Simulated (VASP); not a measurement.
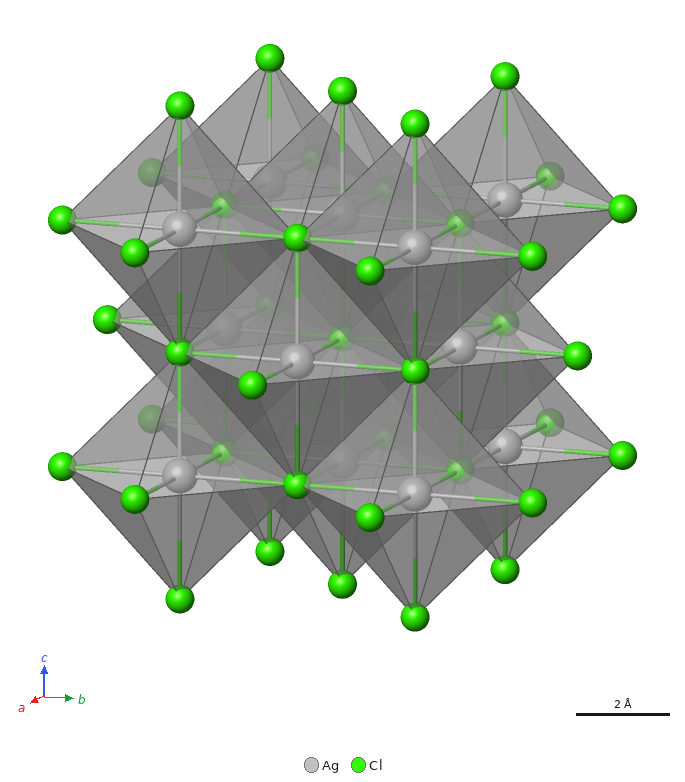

The input geometry (polyhedral view of the cell 4 times as large as that of the calculation, set on its symmetry axes, seen slightly off an axis; polyhedra are completed across the faces of the cell). An atom can appear more than once, as a periodic image.

**Run report: AgCl, band-structure run (part 1 of 2)**

System: AgCl (Fm-3m, 2 atoms in the cell).
Method: Kohn-Sham DFT of a periodic cell, r2SCAN, spin-orbit coupling, VASP PAW PBE potentials, recommended, no spin polarisation (VASP 6.6.1).

The structure derives from an entry of the Crystallography Open Database.

### INCAR
```
ALGO     = Normal         # electronic algorithm
EDIFF    = 1E-7           # SCF threshold, eV
ENCUT    = 520            # plane-wave cutoff, eV
GGA_COMPAT= False        
ISIF     = 2              # what is computed and relaxed
ISMEAR   = 0              # smearing method
KPAR     = 2            
LASPH    = True           # aspherical terms in the spheres
LCHARG   = False          # write CHGCAR
LMAXMIX  = 4              # l up to which the mixer works
LMIXTAU  = True         
LNONCOLLINEAR= True           # non-collinear magnetism
LORBIT   = 11             # projections on sites
LREAL    = False          # projectors in reciprocal space
LSORBIT  = True           # spin-orbit coupling
LWAVE    = False          # write WAVECAR
MAGMOM   = 0 0 0 0 0 0    # initial moments
METAGGA  = R2SCAN         # meta-GGA
NBANDS   = 30             # bands
NELM     = 60             # most SCF steps
PREC     = Accurate       # precision mode
SIGMA    = 0.02           # smearing width, eV
```

### KPOINTS
```
k-points
0
Gamma
  6 6 6
```

### KPOINTS_OPT
```
path GXWKGLUWLK,UX
10
line-mode
reciprocal
 0.0000000000  0.0000000000  0.0000000000  G
 0.5000000000  0.0000000000  0.5000000000  X

 0.5000000000  0.0000000000  0.5000000000  X
 0.5000000000  0.2500000000  0.7500000000  W

 0.5000000000  0.2500000000  0.7500000000  W
 0.3750000000  0.3750000000  0.7500000000  K

 0.3750000000  0.3750000000  0.7500000000  K
 0.0000000000  0.0000000000  0.0000000000  G

 0.0000000000  0.0000000000  0.0000000000  G
 0.5000000000  0.5000000000  0.5000000000  L

 0.5000000000  0.5000000000  0.5000000000  L
 0.6250000000  0.2500000000  0.6250000000  U

 0.6250000000  0.2500000000  0.6250000000  U
 0.5000000000  0.2500000000  0.7500000000  W

 0.5000000000  0.2500000000  0.7500000000  W
 0.5000000000  0.5000000000  0.5000000000  L

 0.5000000000  0.5000000000  0.5000000000  L
 0.3750000000  0.3750000000  0.7500000000  K

 0.6250000000  0.2500000000  0.6250000000  U
 0.5000000000  0.0000000000  0.5000000000  X
```

### POSCAR
```
AgCl
1.0
    0.0000000000      2.7350000000      2.7350000000
    2.7350000000      0.0000000000      2.7350000000
    2.7350000000      2.7350000000      0.0000000000
Ag Cl
1 1
Direct
    0.0000000000      0.0000000000      0.0000000000
    0.5000000000      0.5000000000      0.5000000000
```

Run on 2 threads of AMD EPYC (Zen 5), 176 GiB of memory available, shared host.

Launch command:
```bash
cat potpaw_PBE.64/Ag/POTCAR potpaw_PBE.64/Cl/POTCAR > POTCAR
mpirun -np 2 vasp_ncl > vasp.out
```

### OSZICAR
```
N       E                     dE             d eps       ncg     rms          rms(c)
DAV:   1     0.968224048824E+02    0.96822E+02   -0.86300E+03   960   0.113E+03
DAV:   2    -0.267947622840E+02   -0.12362E+03   -0.11514E+03  1078   0.271E+02
DAV:   3    -0.336336522634E+02   -0.68389E+01   -0.67824E+01  1150   0.642E+01
DAV:   4    -0.337031972851E+02   -0.69545E-01   -0.69516E-01  1118   0.696E+00
DAV:   5    -0.337042813063E+02   -0.10840E-02   -0.10840E-02  1164   0.865E-01    0.759E+00
DAV:   6    -0.286220169626E+02    0.50823E+01   -0.39860E+00  1008   0.225E+01    0.717E+00
DAV:   7    -0.286577953449E+02   -0.35778E-01   -0.23001E-01  1056   0.561E+00    0.428E+00
DAV:   8    -0.286018827496E+02    0.55913E-01   -0.17093E-01  1014   0.430E+00    0.141E+00
DAV:   9    -0.286214603511E+02   -0.19578E-01   -0.52400E-02   992   0.236E+00    0.445E-01
DAV:  10    -0.286500310537E+02   -0.28571E-01   -0.11892E-02   984   0.119E+00    0.277E-01
[... 60 further cycles ...]
DAV:   8    -0.379977016656E+02   -0.28652E-06     1052
DAV:   9    -0.379977016749E+02   -0.93603E-08      776
       N       E                     dE             ncg
DAV:   1     0.820554182864E+04   -0.21053E+04      240
DAV:   2     0.772852523528E+04   -0.47702E+03      278
DAV:   3     0.770593858290E+04   -0.22587E+02      298
DAV:   4     0.770574276608E+04   -0.19582E+00      270
DAV:   5     0.770573940424E+04   -0.33618E-02      314
DAV:   6     0.770573932704E+04   -0.77205E-04      276
DAV:   7     0.770573932491E+04   -0.21237E-05      308
DAV:   8     0.770573932485E+04   -0.62550E-07      268
```

### Parts of OUTCAR
```
EDIFF = 1E-7
   ENCUT = 520
   ISIF = 2
   ISMEAR = 0
   LASPH = True
   LNONCOLLINEAR = True
   LORBIT = 11
   LREAL = False
   LSORBIT = True
   METAGGA = R2SCAN
   NELM = 60
   PREC = Accurate

 ion  position               nearest neighbor table
   1  0.000  0.000  0.000-   2 2.73   2 2.73   2 2.73   2 2.73   2 2.73   2 2.73
   2  0.500  0.500  0.500-   1 2.73   1 2.73   1 2.73   1 2.73   1 2.73   1 2.73

  LATTYP: Found a face centered cubic cell.
 ALAT       =     5.4700000000

  Lattice vectors:

 A1 = (   0.0000000000,   2.7350000000,   2.7350000000)
 A2 = (   2.7350000000,   0.0000000000,   2.7350000000)
 A3 = (   2.7350000000,   2.7350000000,   0.0000000000)

Analysis of symmetry for initial positions (statically):
=====================================================================
 Subroutine PRICEL returns:
 Original cell was already a primitive cell.

 Routine SETGRP: Setting up the symmetry group for a
 face centered cubic supercell.

 Subroutine GETGRP returns: Found 48 space group operations
 (whereof 48 operations were pure point group operations)
 out of a pool of 48 trial point group operations.

The static configuration has the point symmetry O_h .

Analysis of symmetry for dynamics (positions and initial velocities):
=====================================================================
 Subroutine PRICEL returns:
 Original cell was already a primitive cell.

 Routine SETGRP: Setting up the symmetry group for a
 face centered cubic supercell.

 Subroutine GETGRP returns: Found 48 space group operations
 (whereof 48 operations were pure point group operations)
 out of a pool of 48 trial point group operations.

The dynamic configuration has the point symmetry O_h .

Analysis of structural, dynamic, and magnetic symmetry:
=====================================================================
 Subroutine PRICEL returns:
 Original cell was already a primitive cell.

 Routine SETGRP: Setting up the symmetry group for a
 face centered cubic supercell.

 Subroutine GETGRP returns: Found 48 space group operations
 (whereof 48 operations were pure point group operations)
 out of a pool of 48 trial point group operations.

The overall configuration has the point symmetry O_h .

 Subroutine INISYM returns: Found 48 space group operations
 (whereof 48 operations are pure point group operations),
 and found     1 'primitive' translations

----------------------------------------------------------------------------------------

                                     Primitive cell

  volume of cell :      40.9168

  direct lattice vectors                    reciprocal lattice vectors
     0.000000000  2.735000000  2.735000000    -0.182815356  0.182815356  0.182815356
     2.735000000  0.000000000  2.735000000     0.182815356 -0.182815356  0.182815356
     2.735000000  2.735000000  0.000000000     0.182815356  0.182815356 -0.182815356

  length of vectors
     3.867874093  3.867874093  3.867874093     0.316645486  0.316645486  0.316645486

  position of ions in fractional coordinates (direct lattice)
     0.000000000  0.000000000  0.000000000
     0.500000000  0.500000000  0.500000000

  ion indices of the primitive-cell ions
   primitive index   ion index
                 1           1
                 2           2

----------------------------------------------------------------------------------------

 KPOINTS: k-points

Automatic generation of k-mesh.
 Grid dimensions read from file:
 generate k-points for:    6    6    6

 Generating k-lattice:

  Cartesian coordinates                     Fractional coordinates (reciprocal lattice)
    -0.030469226  0.030469226  0.030469226     0.166666667  0.000000000  0.000000000
     0.030469226 -0.030469226  0.030469226     0.000000000  0.166666667  0.000000000
     0.030469226  0.030469226 -0.030469226     0.000000000  0.000000000  0.166666667

  Length of vectors
     0.052774248  0.052774248  0.052774248

  Shift w.r.t. Gamma in fractional coordinates (k-lattice)
     0.000000000  0.000000000  0.000000000

 Subroutine IBZKPT returns following result:
 ===========================================

 Found     16 irreducible k-points:

 Following reciprocal coordinates:
            Coordinates               Weight
  0.000000  0.000000  0.000000      1.000000
  0.166667  0.000000  0.000000      8.000000
  0.333333  0.000000  0.000000      8.000000
  0.500000  0.000000  0.000000      4.000000
  0.166667  0.166667  0.000000      6.000000
  0.333333  0.166667  0.000000     24.000000
  0.500000  0.166667  0.000000     24.000000
 -0.333333  0.166667  0.000000     24.000000
 -0.166667  0.166667  0.000000     12.000000
  0.333333  0.333333  0.000000      6.000000
  0.500000  0.333333  0.000000     24.000000
 -0.333333  0.333333  0.000000     12.000000
  0.500000  0.500000  0.000000      3.000000
  0.500000  0.333333  0.166667     24.000000
 -0.333333  0.333333  0.166667     24.000000
 -0.333333  0.500000  0.166667     12.000000
   k-points           NKPTS =     16   k-points in BZ     NKDIM =     16   number of bands    NBANDS=     30
   number of dos      NEDOS =    301   number of ions     NIONS =      2
   total plane-waves  NPLWV =  27000
   dimension x,y,z NGX =    30 NGY =   30 NGZ =   30
   dimension x,y,z NGXF=    60 NGYF=   60 NGZF=   60
   ions per type =               1   1
   NGX,Y,Z   is equivalent  to a cutoff of  12.89, 12.89, 12.89 a.u.
   NGXF,Y,Z  is equivalent  to a cutoff of  25.79, 25.79, 25.79 a.u.
 SYSTEM =  unknown system
   PREC   = accura    normal or accurate (medium, high low for compatibility)
   ISTART =      0    job   : 0-new  1-cont  2-samecut
   ICHARG =      2    charge: 1-file 2-atom 10-const
   ISPIN  =      1    spin polarized calculation?
   LNONCOLLINEAR =      T non collinear calculations
   LSORBIT =      T    spin-orbit coupling
   LASPH  =      T    aspherical Exc in radial PAW
   ENCUT  =  520.0 eV  38.22 Ry    6.18 a.u.   7.19  7.19  7.19*2*pi/ulx,y,z
   NELM   =     60;   NELMIN=  2; NELMDL= -5     # of ELM steps
   EDIFF  = 0.1E-06   stopping-criterion for ELM
   LREAL  =      F    real-space projection
   EDIFFG = 0.1E-05   stopping-criterion for IOM
   NSW    =      0    number of steps for IOM
   IBRION =     -1    ionic relax: 0-MD 1-quasi-New 2-CG
   NFREE  =      0    steps in history (QN), initial steepest desc. (CG)
   ISIF   =      2    stress and relaxation
   ISYM   =      2    0-nonsym 1-usesym 2-fastsym
   POTIM  = 0.5000    time-step for ionic-motion
   TEBEG  =    0.0;   TEEND  =   0.0 temperature during run
   PSTRESS=    0.0 pullay stress
   NELECT =      18.0000    total number of electrons
   NUPDOWN=      -1.0000    fix difference up-down
   EMIN   =  10.00;   EMAX   =-10.00  energy-range for DOS
   EFERMI =   0.00;   METHOD = LEGACY
   ISMEAR =     0;   SIGMA  =   0.02  broadening in eV -4-tet -1-fermi 0-gaus
   EFERMI_NEDOS =   21; number of points for ismear=-14 and -15
   IALGO  =     38    algorithm
   IMIX   =      4    mixing-type and parameters
     AMIX     =   0.40;   BMIX     =  1.00
     AMIX_MAG =   1.60;   BMIX_MAG =  1.00
  volume/ion in A,a.u.               =      20.46       138.06
  Fermi-wavevector in a.u.,A,eV,Ry     =   1.245083  2.352866 21.092186  1.550232
  Thomas-Fermi vector in A             =   2.379321
   LORBIT       =     11    0 simple, 1 ext, 2 COOP (PROOUT), +10 PAW based schemes
   METAGGA = R2SCAN    functional components
   LHFCALC =     F    Hartree Fock is set to
   AEXX    =    0.0000 exact exchange contribution
   IVDW    =     0    specifies the selected vdW correction
   LEPSILON=     F    determine dielectric tensor
   LRPA    =     F    only Hartree local field effects (RPA)
 Gauss-broadening in eV      SIGMA  =   0.02
  energy-cutoff  :      520.00
  volume of cell :       40.92
 maximum number of plane-waves:      2226
 NGX is ok and might be reduce to    30
   NGX = 15   NGY = 15   NGZ = 15

 number of electron      18.0000002 magnetization      -0.0000000     -0.0000000     -0.0000000

 number of electron      18.0000002 magnetization       0.0000000     -0.0000000      0.0000000

 number of electron      18.0000002 magnetization       0.0000000     -0.0000000     -0.0000000

 number of electron      18.0000002 magnetization       0.0000000      0.0000000      0.0000000

 Free energy of the ion-electron system (eV)
  ---------------------------------------------------
  ext. energy  EPLUGINS =         0.00000000
  ---------------------------------------------------
  free energy    TOTEN  =       -28.65053169 eV

  energy without entropy =      -28.65053169  energy(sigma->0) =      -28.65053169

 E-fermi :   4.2968     XC(G=0): -10.7408     alpha+bet :-10.2103

 val. band max:        4.1260554474   @ k =   0.5000   0.0000   0.0000
 cond. band min:       5.5078164216   @ k =   0.0000   0.0000   0.0000
 fundamental gap:      1.3817609742
 Fermi energy:         4.2968155709
```
